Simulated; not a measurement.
Run report: LaAl₂Ru₂B, single-point calculation

The run: single-point calculation of LaAl₂Ru₂B (P1, 6 atoms in the cell). Method and program: DFT PBE, scalar-relativistic, plane waves, PAW, no spin polarisation.

The structure derives from an entry of the Crystallography Open Database. Figures and captions count atoms from 1; the log counts them from 0 in places.

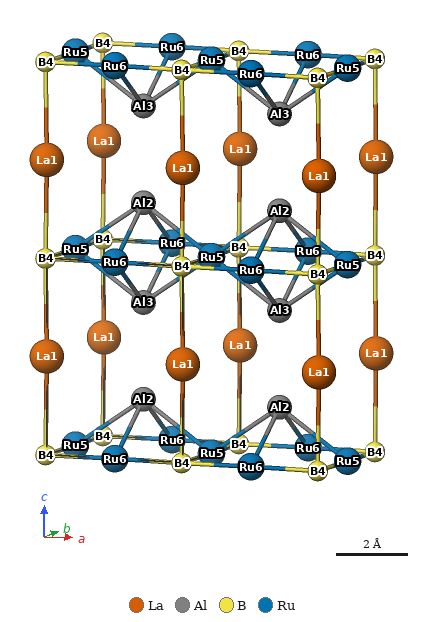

Figure 1. The structure as given in the input (ball-and-stick view of the cell of the calculation, repeated 2 × 1 × 2, seen slightly off an axis; atoms are numbered from 1 in the order of the input).

Results in brief:

- outcome: converged
- space group (tolerance 0.01 Å): P1 (1)
- electrons treated: 52
- free energy: −19242.0150 eV
- Fermi energy: 13.328 eV
- gap on the k-point mesh: none (metallic)
- pressure: 2.29 GPa
- largest force (length of the vector): 1.688 eV/Å
- hardware: 2 threads of Arm Neoverse N1, 98 GiB of memory available, shared host
- wall time: 2.1 min (CPU time 4.1 min)
- peak memory: 0.81 GiB

Input file:
```yaml
crystal:
  lattice:
    - [4.2105, 0.0, 0.0]
    - [0.0, 4.2105, 0.0]
    - [0.0, 0.0, 5.6613]
  atoms:
    - { symbol: La, position: [0.0, 0.0, 0.5] }
    - { symbol: Al, position: [0.5, 0.5, 0.2537] }
    - { symbol: Al, position: [0.5, 0.5, 0.7463] }
    - { symbol: B, position: [-0.0210649222, 0.0278399564, -0.0052780144] }
    - { symbol: Ru, position: [0.0, 0.5, 0.0] }
    - { symbol: Ru, position: [0.5, 0.0, 0.0] }
basis:
  ecutwfc: 500
  fft_grid_basis: typed
kpoints:
  mp_grid: { grid: [8, 8, 6] }
hamiltonian:
  xc: pbe
  pseudopotentials: { kind: paw }
scf:
  occupations: { method: gaussian, width: 0.05 }
output:
  forces: true
  stress: true
  eigenvalues: true
  bader: true
  write_density: true
  volumetric_format: npy
```

Run as:
```bash
dft run input.yaml --threads 2 --pin off --max-ram 4096MiB --backend cpu --events-out ev --progress --plain --runs-dir out
```

The program's output:
```
Engine: dft, aarch64-unknown-linux-gnu
Pseudopotentials: kind: paw
Pseudopotential: La, paw, valence charge 11, recommended cutoff 420 eV (normal), La.paw
Pseudopotential: Al, paw, valence charge 3, recommended cutoff 420 eV (normal), Al.paw
Pseudopotential: B, paw, valence charge 3, recommended cutoff 420 eV (normal), B.paw
Pseudopotential: Ru, paw, valence charge 16, recommended cutoff 420 eV (normal), Ru.paw
Functional definition: PBE
  parameter kappa = 0.804
  parameter beta = 0.06672455060314922
  exchange = pbe_x(kappa = kappa, mu = beta*pi^2/3)
  correlation = pbe_c(beta = beta)
Crystal: 6 atoms, lattice volume = 100.365 Å³
Basis set: ecut = 500 eV, 2557 PW (Γ), exchange–correlation on 64×64×90 points (8 copies of the dense FFT grid, shifted against one another)
Bands: 32, of which v1, the nominal top of the filled ones, is band 26 counted from 1 (25 counted from 0)
Symmetry: 1 space group operations
Space group: P1 (ITA 1), of the structure as read, at distance tolerance 4.6e-5 Å
k-points: 196 of 384 (time reversal used)
Non-local potential: La, projectors of the file, l = 0: 3, l = 1: 2, l = 2: 2, l = 3: 3
Non-local potential: Al, projectors of the file, l = 0: 2, l = 1: 2, l = 2: 1
Non-local potential: B, projectors of the file, l = 0: 2, l = 1: 2, l = 2: 1
Non-local potential: Ru, projectors of the file, l = 0: 3, l = 1: 2, l = 2: 2, l = 3: 1
PAW form: soft (Blöchl's): semilocal exchange-correlation on the pseudo side does not see the compensation charge
PAW one-centre angular grid: La, 590 points (default); XC on 64 Gauss nodes
PAW one-centre angular grid: Al, 110 points (default); XC on 64 Gauss nodes
PAW one-centre angular grid: B, 110 points (default); XC on 64 Gauss nodes
PAW one-centre angular grid: Ru, 590 points (default); XC on 64 Gauss nodes
Initial density: superposition of atomic densities (neutral atoms: chi_scale 0, normalization atom), corrected by the library's trained network
Initial wavefunctions: pseudopotential atomic-orbital guess
Functional: x = pbe(κ = 0.804, μ = 0.2195149727645171), c = pbe(β = 0.06672455060314922)
SCF iter   1: F=—  HF=-19242.014944 eV  |F-HF|=—  |Δ(HF+E_count)|=         —  Δρ=3.12e-3  dr2=1.06e-2  ethr=1.77e-3  ⟨swp⟩=5.4  Hψ=23510  notcnv=0
preconditioner: auto → Kerker (q_TF=auto, 2.445 Å⁻¹)  [metal: Δε(μ)=0.010 eV  Ē_g=7.125 eV  σ=0.050 eV  W_gap=0.12  n_scr=28 (ndim 8)  ℏωp=21.6 eV  f_vac=0.000  D(μ)=3.02/eV (n_scr^D=20)]
SCF iter   2: F=—  HF=-19242.015653 eV  |F-HF|=—  |Δ(HF+E_count)|=   7.09e-4  Δρ=1.61e-3  dr2=3.63e-3  ethr=2.04e-5  ⟨swp⟩=2.0  Hψ=9753  notcnv=0  defer=42
SCF iter   3: F=—  HF=-19242.015051 eV  |F-HF|=—  |Δ(HF+E_count)|=   6.02e-4  Δρ=3.04e-4  dr2=2.34e-4  ethr=6.99e-6  ⟨swp⟩=2.1  Hψ=8783  notcnv=0  defer=42
SCF iter   4: F=—  HF=-19242.015013 eV  |F-HF|=—  |Δ(HF+E_count)|=   3.84e-5  Δρ=9.81e-5  dr2=1.93e-5  ethr=4.50e-7  ⟨swp⟩=2.3  Hψ=9585  notcnv=0  defer=42
SCF iter   5: F=—  HF=-19242.014971 eV  |F-HF|=—  |Δ(HF+E_count)|=   4.21e-5  Δρ=2.76e-5  dr2=9.74e-7  ethr=3.70e-8  ⟨swp⟩=2.0  Hψ=9042  notcnv=0  defer=42
SCF iter   6: F=-19242.014971 eV  HF=-19242.014971 eV  |F-HF|=1.72e-8  |Δ(HF+E_count)|=   1.34e-7  Δρ=7.48e-6  dr2=5.40e-8  ethr=1.92e-10  ⟨swp⟩=10.1  Hψ=32547  notcnv=0
SCF 1 converged in 6 iterations: F = -19242.014971 eV  dr2 = 5.40e-8
  greatest PAW one-centre occupation: 0.998 electrons in one spin orbital (limit 2), on the Ru atom at site 4 (counted from 0), in its partial waves of l = 0
```

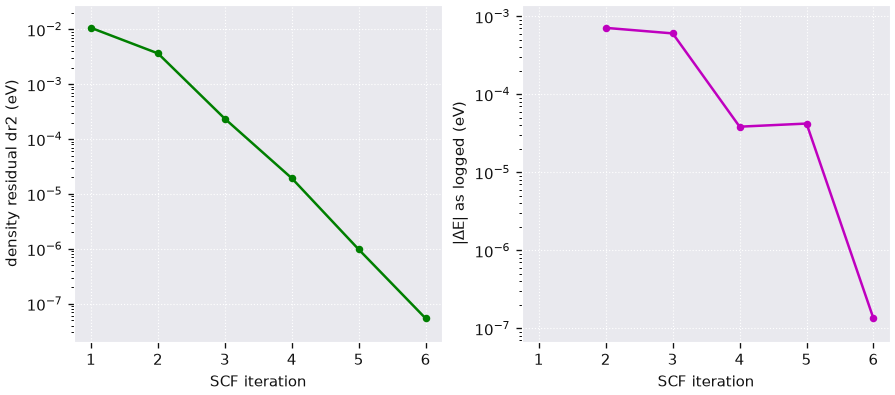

Figure 2. Convergence of the self-consistent field: density residual dr2 and size of the energy change against the SCF iteration. The residual falls at every step.

```
SCF converged after 6 iterations
Free energy (F): -19242.014971 eV
Harris-Foulkes:  -19242.014971 eV  (|F-HF|=1.72e-8)
Internal energy: -19242.011273 eV  (E = F + TS)
E sigma→0 (E₀):  -19242.013122 eV
Entropy (-TS):   -0.003698 eV (-0.616 meV/atom)
Fermi energy:    13.327938 eV
--- Per-component energies (eV) ---
  E_band       = -357.133607
  E_kinetic    = 1317.890935
  E_local      = -5138.405544  (includes V_loc(G=0)·N_el)
  E_nonlocal   = 816.590536
  E_hartree    = 1944.832930
  E_xc         = -633.751460
  E_vxc        = -724.244743  (∫ρ·V_xc dr)
  E_paw        = -13352.589741  (= ΣΔE_a)
  E_vpaw       = -518.639471  (= ΣTr[D̂ρ^β])
  E_aug_tail   = 0.000184  (compensation charges beyond the density's cutoff)
  E_ewald      = -4196.579114
  E_smearing   = -0.003698  (= −TS)
  E_closure    = 0.000000  (closes the sum)
  Σ components = -19242.014971   (vs F -19242.014971, Δ=0.00e0)
--- Forces (eV/Å), atoms counted from 1 ---
  atom   1  La     0.02816349    -0.03740887    -0.12937860
  atom   2  Al    -0.03845979     0.05048385     0.10308572
  atom   3  Al    -0.03503922     0.04600495    -0.10500247
  atom   4  B      0.98966158    -1.36117115     0.12918433
  atom   5  Ru    -0.11787656     1.13311640     0.00300408
  atom   6  Ru    -0.82646676     0.16899796    -0.00089971
  max |Σ_I F_I| component: 2.31e-5 eV/Å
--- Stress (GPa, compression-positive) ---
        2.516229       0.249557      -0.079114
        0.249557       3.031088       0.107357
       -0.079114       0.107357       1.326041
  P = ⅓ Tr σ = 2.2911 GPa (22.911 kbar)
--- Band table (eV; the first three rows and the last of 196) ---
  k-point 0: bands = ["-59.0173", "-58.9830", "-29.2920", "-29.2769", "-29.0182", "-29.0114", "-28.8587", "-28.8146", "-18.9176", "-2.7581", "-2.5985", "-2.5967", "3.9414", "5.9882", "8.6219", "9.3867", "9.8764", "9.9654", "10.3950", "11.2606", "12.0998", "12.2687", "12.3637", "12.4133", "12.4931", "13.0016", "14.3193", "14.3424", "14.7983", "15.1199", "15.1439", "15.4199"]
  k-point 1: bands = ["-59.0173", "-58.9830", "-29.2920", "-29.2769", "-29.0182", "-29.0114", "-28.8587", "-28.8146", "-18.9173", "-2.7804", "-2.5994", "-2.5976", "4.0861", "6.0624", "8.2494", "9.3882", "9.9413", "10.0170", "10.5119", "11.3835", "11.9963", "12.0421", "12.3038", "12.4327", "12.5066", "12.9737", "14.3391", "14.3534", "14.5628", "15.1827", "15.1855", "15.5986"]
  k-point 2: bands = ["-59.0173", "-58.9830", "-29.2920", "-29.2769", "-29.0182", "-29.0114", "-28.8588", "-28.8146", "-18.9165", "-2.8241", "-2.6013", "-2.5994", "4.4145", "6.2558", "7.5612", "9.3921", "10.0599", "10.1314", "10.6625", "11.5645", "11.6525", "11.9526", "12.0618", "12.4516", "12.5122", "12.9121", "13.5644", "14.3426", "15.2257", "15.3149", "15.3239", "15.7330"]
  k-point 195: bands = ["-59.0032", "-58.9971", "-29.3674", "-29.1782", "-29.1150", "-28.9422", "-28.8384", "-28.8330", "-18.8815", "-2.8710", "-2.8692", "-2.6992", "7.1585", "7.3452", "7.6069", "8.2448", "8.5634", "8.7356", "10.0860", "10.1502", "11.1994", "11.2075", "11.2515", "12.5623", "12.9234", "13.1758", "13.1889", "14.7167", "14.7719", "15.3919", "15.5943", "15.6083"]
--- Bader charges: 6 sites ---
  site symbol  charge [e]  shift [e]
     0     La      1.3547     0.0000
     1     Al      0.9467     0.0005
     2     Al      0.9412     0.0005
     3      B     -0.3346     0.0056
     4     Ru     -1.4576     0.0034
     5     Ru     -1.4505     0.0032
  estimated error of the sums over rays = 8.7e-4 e
```

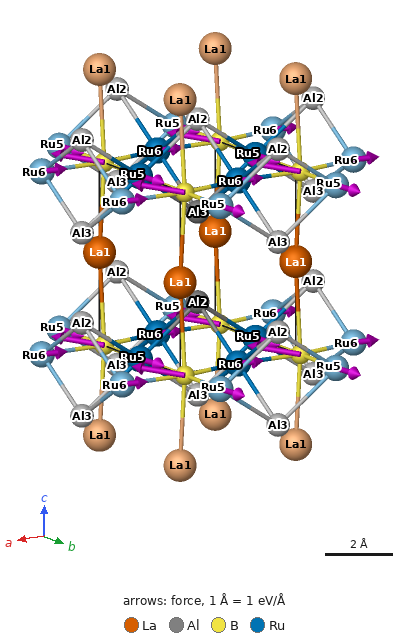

Figure 3. Forces on the atoms as pink arrows (ball-and-stick view of the cell of the calculation, seen at an oblique angle; neighbours outside the cell are drawn fainter; atoms are numbered from 1 in the order of the input). The largest act on B4 (1.69 eV/Å); Ru5 (1.14 eV/Å); Ru6 (0.84 eV/Å). The geometry is not a stationary point of this energy.

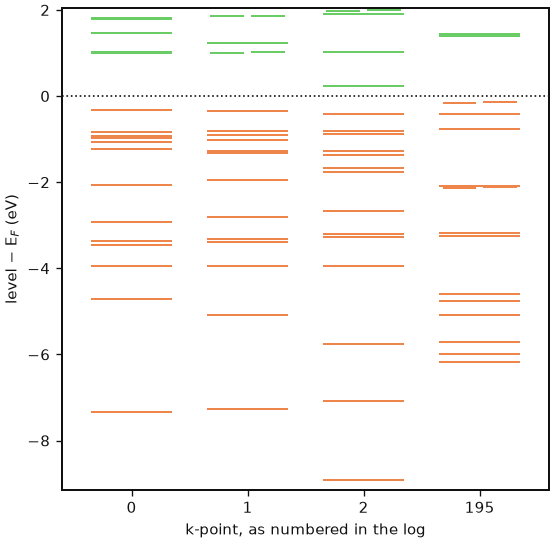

Figure 4. Kohn–Sham levels near the Fermi level (dotted) at the few k-points that the log prints; levels within 0.02 eV of each other stand side by side. The system is metallic on the full mesh.
